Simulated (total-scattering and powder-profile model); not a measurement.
# What X-rays and neutrons weigh differently in V₄GeS₈

V₄GeS₈ in the orthorhombic space group Imm2; a = 6.812 Å, b = 6.946 Å and c = 9.634 Å (computed by DFT). Both functions were computed from this structure, cut at Q = 30 Å⁻¹.

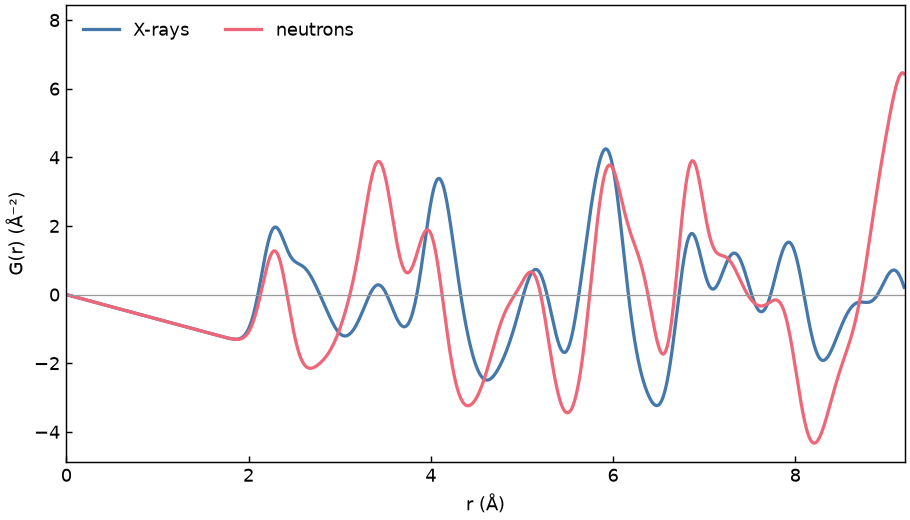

Every pair of atoms contributes at the same distance to both curves, but not with the same weight, since it counts by the product of what both atoms scatter. Ge–S pairs, nearest at 2.29 Å, have a weight of 1.36 with X-rays and 4.55 with neutrons (1 would be a pair of average scatterers). X-rays weigh atoms by their electrons (Ge 32, V 23 and S 16), neutrons by nuclear scattering lengths (Ge 8.2 fm, V −0.4 fm and S 2.8 fm).
